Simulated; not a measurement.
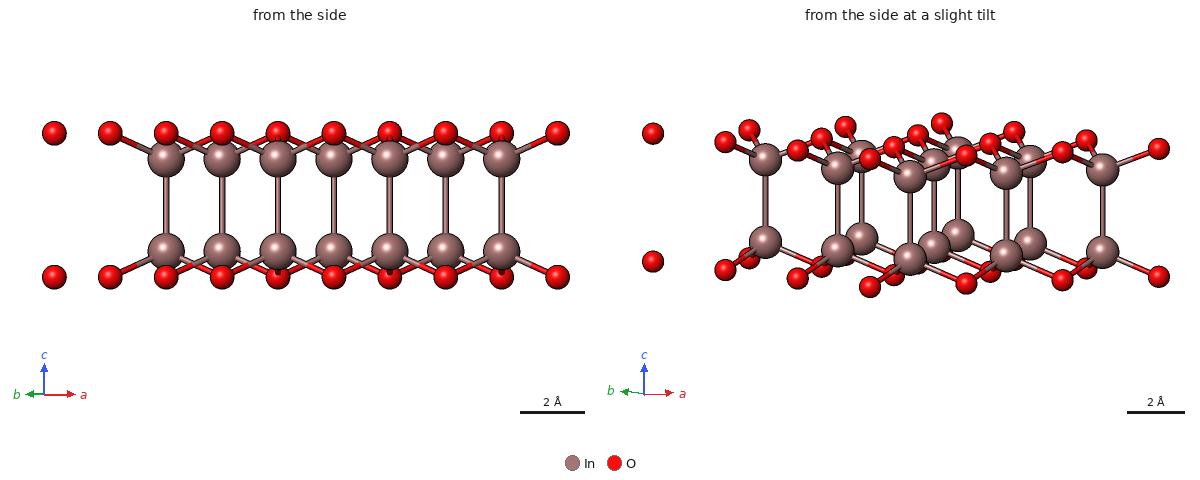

A ball-and-stick picture of a periodic slab, seen from the side and from the side at a slight tilt. The surface normal points up in side views; the vacuum is left out. 3×3 cells are drawn in the plane, with atoms at the edges repeated.

The cell holds 2 In, 2 O.

**Give the termination of both faces.**

The top face ends in O, the bottom face in O. The two faces are alike.

**What is the thickness of the slab?**

About 4.5 Å from the lowest to the highest atom.

**What is the order of the atomic planes, starting from the top?**

Four planes: O / In / In / O.

**Describe the bonding.**

Each In atom has three O and one In in a distorted tetrahedral arrangement (about 2.2 Å to O, 2.9 Å to In) around it. Each O is bonded to three In in a trigonal pyramidal arrangement at about 2.2 Å. The bonds build InO layers parallel to the surface.

The starting point was a structure listed in the Materials Project. The cell was then strained or its atoms displaced on purpose. It was run through an electronic-structure code as a DFT input.

At this level of theory the run's own cell isn't at rest (stretched, at -4 GPa and forces up to 0.9 eV/Å), so its distances can differ from those at equilibrium, the more so the softer the solid.

The r2SCAN single point behind this (4 atoms in its input) took 41 s (wall time) on one thread (processor not recorded). The program was a development build.
